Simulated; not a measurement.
# Quasiparticle gap of HfSiO4 (Hafnon), part 2 of 3

Aim: the quasiparticle gap of HfSiO4 (Hafnon), starting from PBE.

PBE, then G0W0 on it, plane waves, PAW. Known limits of the many-body steps: finite bands, screening cutoff and k mesh; no spin-orbit coupling in G0W0.

So far. Step 2 (Bands along the symmetry lines): Over mesh and path the gap is 5.453 eV, from k = (0.046, 0.046, -0.046) to k = (0.200, 0.300, 0.200). The least direct gap found is 5.818 eV, at k = (0.167, 0.167, 0.167). On the 6×6×6 mesh alone the same run gives 5.467 eV, so that mesh misses an edge of PBE: 5.467 − 5.453 = +0.014 eV. The pressure in this cell is 8 GPa; the cell is kept.

## (3) One-shot GW

G0W0 replaces the xc potential by a self-energy built once from the orbitals of the start. Levels are corrected in the window of bands that the input names, at points of the mesh.

This step: G0W0 on PBE, plane waves, PAW; PAW set soft_1.

Contents of input.yaml:

```yaml
crystal:
  lattice:
    - [-3.28625, 3.28625, 2.9816]
    - [3.28625, -3.28625, 2.9816]
    - [3.28625, 3.28625, -2.9816]
  atoms:
    - { symbol: Hf, position: [0.75, 0.25, 0.5] }
    - { symbol: Hf, position: [0.0, 0.0, 0.0] }
    - { symbol: Si, position: [0.25, 0.75, 0.5] }
    - { symbol: Si, position: [0.5, 0.5, 0.0] }
    - { symbol: O, position: [0.1353, 0.3198, 0.8155] }
    - { symbol: O, position: [0.0698, 0.7543, 0.6845] }
    - { symbol: O, position: [0.5043, 0.3198, 0.1845] }
    - { symbol: O, position: [0.0698, 0.3853, 0.3155] }
    - { symbol: O, position: [0.6147, 0.9302, 0.6845] }
    - { symbol: O, position: [0.6802, 0.8647, 0.1845] }
    - { symbol: O, position: [0.2457, 0.9302, 0.3155] }
    - { symbol: O, position: [0.6802, 0.4957, 0.8155] }
kpoints:
  mp_grid: { grid: [4, 4, 4] }
hamiltonian:
  xc: pbe
  pseudopotentials: { kind: paw, paw: { folder: soft_1 } }
scf:
  occupations: { method: fixed }
gw:
  n_empty_bands: 706
  ecut_chi: 180.0
  qp_bands: [v4, c4]
  qp_kpoints: band_edges
  screening: { model: contour_deformation }
```

On the command line:

```
$ dft run input.yaml --threads 4 --pin off --max-ram 138240MiB --backend cuda --events-out ev --progress --plain --runs-dir out --devices 1 --max-vram 26GiB
```

Numbers of over 12 decimals in the logs are rounded to 6 here.

Output:

```text
GPUs: using 1 of 1 available (devices: 1).
[...]
GPU FFT provider: cuFFT
GPU libraries: cuBLAS 13.8.2, cuFFT 12.4.0, cuSOLVER 12.3.4
Crystal: 12 atoms, lattice volume = 128.798 Å³
Basis set: ecut = 420 eV, 2513 PW (Γ)
Bands: 66, of which v1, the nominal top of the filled ones, is band 54 counted from 1 (53 counted from 0)
Symmetry: 16 space group operations
[...]
k-points: 13 of 64
[...]
GPU buffer pool allocated for 64000 grid points (all kernels)
[...]
SCF iter   1: F=—  HF=-37280.946679 eV  |F-HF|=—  |Δ(HF+E_count)|=         —  Δρ=1.11e-1  dr2=2.33e1  ethr=3.10e-3  ⟨swp⟩=5.0  Hψ=3021  notcnv=0  defer=119
[...]
SCF iter  10: F=-37273.374948 eV  HF=-37273.374948 eV  |F-HF|=8.11e-9  |Δ(HF+E_count)|=   5.87e-8  Δρ=3.50e-6  dr2=1.76e-8  ethr=9.26e-11  ⟨swp⟩=10.5  Hψ=4191  notcnv=0
SCF 1 converged in 10 iterations: F = -37273.374948 eV  dr2 = 1.76e-8
[...]
NSCF: frozen V_eff on 13 k-points
the band table was solved once the SCF had ended and its energy, with any forces and stress, was formed, with the checks that follow a solve (3393 applications of the Hamiltonian). They found nothing against the state; the energy, forces and stress were not computed again (output.eigenvalues in the input reference)
[...]
G₀W₀ screening: q 1/13
[... further progress lines ...]
[...]
SCF converged after 10 iterations
Free energy (F): -37273.374948 eV
[...]
Internal energy: -37273.374948 eV  (E = F + TS)
E sigma→0 (E₀):  -37273.374948 eV
Fermi energy:    9.442400 eV
[...]
--- Band table (eV; the first three rows and the last of 13) ---
  k-point 0: bands = [... 50 lower, 8.8815, 8.8815, 8.8968, 9.4424, 15.2888, 15.5598, 15.7007, 15.7424, ... 8 higher]
  k-point 1: bands = [... 50 lower, 8.6097, 8.7360, 8.8812, 9.2003, 15.0981, 15.1530, 15.6623, 15.7288, ... 8 higher]
  k-point 2: bands = [... 50 lower, 8.5345, 8.5345, 8.8578, 8.8578, 14.9145, 14.9145, 16.0285, 16.0285, ... 8 higher]
  k-point 12: bands = [... 50 lower, 8.3619, 8.3619, 8.5819, 8.5819, 15.7490, 15.7490, 16.1382, 16.1382, ... 8 higher]
--- G₀W₀: contour deformation, 6 samples at zero and on the imaginary axis and 2 off it, 64 q-points, 706 empty bands' worth ---
  eigenvalues of the whole cell's RPA ε∞ on this k-mesh (on a slab, of 1 + 4πα/V) = 3.6812, 3.6812, 3.8829; static W/v taken at q = 0 is 0.266807
  gw.qp_kpoints: band_edges: 12 of 13 stored k-points solved, in 1 pass; an edge of the gap read off the rows below is read off those points alone
    valence top: of the k-points left out ik 12 came nearest to being solved in a further pass, in band 54 (counted from 1, as in the quasiparticle table): it holds the edge there only if its correction is more favourable than any solved in that band by at least 0.838 eV; those differ by 0.098 eV
    conduction bottom: of the k-points left out ik 12 came nearest to being solved in a further pass, in band 56 (counted from 1, as in the quasiparticle table): it holds the edge there only if its correction is more favourable than any solved in that band by at least 0.834 eV; those differ by 0.177 eV
    ik  band        ε_KS         Σx   Σc(E_QP)       V_xc       Z   E_QP_lin       E_QP  E_QP is
     0    51      8.8815   -26.9861     4.3382   -21.5041  0.7818     7.7248     7.7377  root
     0    52      8.8815   -26.9861     4.3382   -21.5041  0.7818     7.7248     7.7377  root
     0    53      8.8968   -26.3592     4.6323   -20.5255  0.7718     7.6788     7.6955  root
     0    54      9.4424   -26.6162     4.5373   -20.9482  0.7746     8.2981     8.3117  root
     0    55     15.2888   -11.9095    -5.1881   -18.1549  0.8127    16.3576    16.3462  root
     0    56     15.5598   -12.2088    -4.9020   -18.1749  0.8103    16.6351    16.6239  root
     0    57     15.7007    -9.2791    -4.2356   -14.3323  0.8376    16.5226    16.5183  root
     0    58     15.7424   -12.6111    -4.9880   -18.6868  0.8187    16.8406    16.8300  root
     1    51      8.6097   -25.9743     4.3841   -20.4001  0.7763     7.4040     7.4196  root
     1    52      8.7360   -26.6458     4.3066   -21.1918  0.7803     7.5753     7.5886  root
     1    53      8.8812   -26.4360     4.5385   -20.7068  0.7743     7.6747     7.6905  root
     1    54      9.2003   -26.3665     4.5494   -20.6494  0.7741     8.0176     8.0326  root
     1    55     15.0981   -11.5275    -5.0408   -17.5820  0.8175    16.1216    16.1119  root
     1    56     15.1530   -11.1943    -4.7822   -16.9507  0.8197    16.1355    16.1271  root
     1    57     15.6623   -12.1503    -4.8453   -18.0468  0.8224    16.7229    16.7135  root
     1    58     15.7288   -12.0932    -4.9599   -18.1087  0.8216    16.7941    16.7844  root
     2    51      8.5345   -25.9914     4.5080   -20.2590  0.7742     7.2929     7.3101  root
     2    52      8.5345   -25.9914     4.5080   -20.2590  0.7742     7.2929     7.3101  root
     2    53      8.8578   -26.2220     4.5457   -20.4703  0.7739     7.6353     7.6518  root
     2    54      8.8578   -26.2220     4.5457   -20.4703  0.7739     7.6353     7.6518  root
     2    55     14.9145   -10.9846    -4.8132   -16.7501  0.8224    15.8746    15.8668  root
     2    56     14.9145   -10.9846    -4.8132   -16.7501  0.8224    15.8746    15.8668  root
     2    57     16.0285   -11.7020    -4.9354   -17.6779  0.8217    17.0786    17.0690  root
     2    58     16.0285   -11.7020    -4.9354   -17.6779  0.8217    17.0786    17.0690  root
     3    51      8.7543   -26.1273     4.5707   -20.3454  0.7727     7.5261     7.5431  root
     3    52      8.8591   -26.5045     4.3107   -21.0491  0.7794     7.7011     7.7145  root
     3    53      9.0949   -26.7170     4.3530   -21.2302  0.7795     7.9482     7.9611  root
     3    54      9.3321   -26.5140     4.5214   -20.8476  0.7748     8.1731     8.1872  root
     3    55     15.1879   -11.7609    -5.0590   -17.8520  0.8157    16.2302    16.2200  root
     3    56     15.4315   -12.0969    -4.8242   -17.9601  0.8135    16.4807    16.4706  root
     3    57     15.7327   -12.5328    -4.8237   -18.4308  0.8203    16.8169    16.8070  root
     3    58     16.0002   -13.0227    -5.0126   -19.1659  0.8128    17.1431    17.1309  root
     4    51      8.5235   -26.2614     4.3723   -20.7034  0.7777     7.3228     7.3379  root
     4    52      8.7385   -26.0438     4.5454   -20.2847  0.7733     7.5078     7.5248  root
     4    53      8.8663   -26.3373     4.4196   -20.7456  0.7769     7.6794     7.6942  root
     4    54      9.0392   -26.3075     4.5324   -20.5916  0.7743     7.8402     7.8558  root
     4    55     15.0243   -11.3978    -4.9102   -17.2980  0.8195    16.0230    16.0142  root
     4    56     15.1035   -11.6361    -4.7442   -17.3671  0.8190    16.0988    16.0903  root
     4    57     15.9584   -12.7051    -4.8345   -18.6356  0.8183    17.0649    17.0544  root
     4    58     16.1366   -12.7057    -4.9866   -18.8053  0.8147    17.2612    17.2496  root
[...]
10    55     15.2162   -11.5983    -4.7320   -17.3221  0.8174    16.2167    16.2079  root
    10    56     15.2574   -12.0258    -4.9981   -18.0654  0.8141    16.3093    16.2989  root
    10    57     15.6598   -11.7470    -4.7756   -17.5390  0.8251    16.6847    16.6762  root
    10    58     16.0422   -12.9381    -5.0716   -19.1401  0.8142    17.1847    17.1726  root
    11    51      8.3700   -26.0791     4.4502   -20.4071  0.7758     7.1314     7.1482  root
    11    52      8.3700   -26.0791     4.4502   -20.4071  0.7758     7.1314     7.1482  root
    11    53      8.6994   -26.2719     4.4685   -20.6064  0.7756     7.4866     7.5024  root
    11    54      8.6994   -26.2719     4.4685   -20.6064  0.7756     7.4866     7.5024  root
    11    55     15.3171   -11.9958    -4.8174   -17.8378  0.8144    16.3514    16.3416  root
    11    56     15.3171   -11.9958    -4.8174   -17.8378  0.8144    16.3514    16.3416  root
    11    57     16.1319   -12.3724    -5.0774   -18.5535  0.8169    17.2470    17.2356  root
    11    58     16.1319   -12.3724    -5.0774   -18.5535  0.8169    17.2470    17.2356  root
```

Run time: 50 s. Hardware: 1 × NVIDIA H100 80GB HBM3 (shared by 3 runs) with 4 threads of AMD EPYC 7R13 (Zen 3), shared host; peak memory 2.7 GiB; 83 s of CPU time.

This step gave:

* bands summed: 760
* RPA ε∞ on this mesh (eigenvalues): 3.681, 3.681, 3.883
* plane waves in the screening matrix: 679
* q-points in the mesh: 64
* G0W0 gap over the corrected points: 7.555 eV
* k of the valence top: 0, 0, 0
* k of the conduction bottom: 0, 0, -0.5
* starting gap on the mesh: 5.472 eV
* Z at the valence top: 0.7746
* Z at the conduction bottom: 0.8224
* least direct G0W0 gap over the corrected points: 8.033 eV

Over 12 of 13 irreducible mesh points the G0W0 gap is 7.555 eV, from k = Γ to k = (0.000, 0.000, -0.500). The PBE gap of this run on the mesh is 5.472 eV. The two states that bound the G0W0 gap lie that far apart at the start, so the correction of the gap is 7.555 − 5.472 = +2.083 eV. The start of this run differs from the step before in mesh (6×6×6 and 4×4×4).

Labels follow the order of the start: v1 is the top filled band, c1 the lowest empty one; levels that stay degenerate share a row, the window can cut a multiplet, doubted levels are not marked in this list, bands outside the window were not corrected, and the list may be a part of the corrected levels. The levels before and after the correction (eV, zero at the valence-band top of each column):

```
           conduction bottom  valence top
Kohn-Sham               5.47         0.00
     G0W0               7.56         0.00
```

```
                      level  occupation  energy (eV)
Kohn-Sham              Γ v3           2       -0.561
Kohn-Sham              Γ v2           2       -0.546
Kohn-Sham              Γ v1           2        0.000
Kohn-Sham              Γ c1           0        5.846
Kohn-Sham              Γ c2           0        6.117
Kohn-Sham              Γ c3           0        6.258
Kohn-Sham     (0 0 -0.5) v3           2       -0.908
Kohn-Sham  (0 0 -0.5) v2-v1           2       -0.585
Kohn-Sham  (0 0 -0.5) c1-c2           0        5.472
Kohn-Sham     (0 0 -0.5) c3           0        6.586
     G0W0              Γ v3           2       -0.574
     G0W0              Γ v2           2       -0.616
     G0W0              Γ v1           2        0.000
     G0W0              Γ c1           0        8.034
     G0W0              Γ c2           0        8.312
     G0W0              Γ c3           0        8.207
     G0W0     (0 0 -0.5) v3           2       -1.002
     G0W0  (0 0 -0.5) v2-v1           2       -0.660
     G0W0  (0 0 -0.5) c1-c2           0        7.555
     G0W0     (0 0 -0.5) c3           0        8.757
```

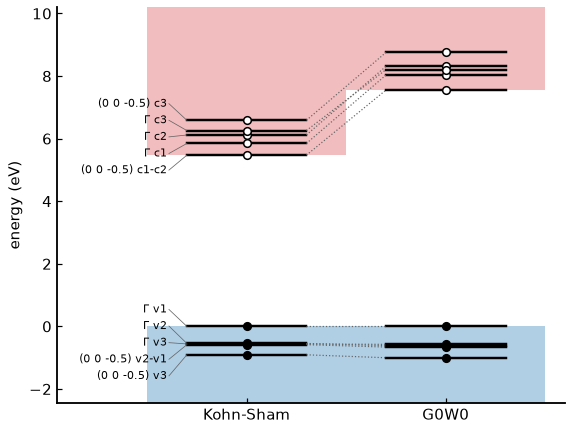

Levels before and after the correction. Shaded: valence and conduction bands. Filled marks are occupied levels, open marks empty ones.

The parts of the quasiparticle energy for the two states that bound the G0W0 gap, in eV on the run's own scale (QP = start + Σx + Σc − Vxc, with Σc at the quasiparticle energy):

```
             edge                       k  band   start       Σx      Σc      Vxc      Z      QP
      valence top                       Γ    54   9.442  −26.616   4.537  −20.948  0.775   8.312
conduction bottom  (0.000, 0.000, -0.500)    55  14.915  −10.985  −4.813  −16.750  0.822  15.867
```

(Continued in part 3 of 3.)

[Paths, hosts, dates, memory and timing lines, banners, echoed tables and standing remarks are left out of the program output.]

[Logs are printed without paths, hosts, clocks, repeated set-up lines and the standing remarks that a program may print on its own settings, such as how far it seeks lower states.]

[Runs of the session that timed out or met a known fault of the program may be left out.]

[Cells called generated may have been cut or substituted from an entry of the Crystallography Open Database or the Materials Project.]

[Hosts, paths, dates, database ids (printed as entryN), source tags and the programs' standing remarks are cut or masked in the printed files.]

[Where an RPA ε∞ is given, it is that of the G0W0 mesh and is not shown converged in it. Names of k-points follow the symmetry that the program found, which can be lower than the space group named. Band edges on a path are those of the sampled points; other points can move an edge, and change direct to indirect where valleys lie close.]

[Hybrid gaps are those of their k-mesh and are not shown converged in it.]
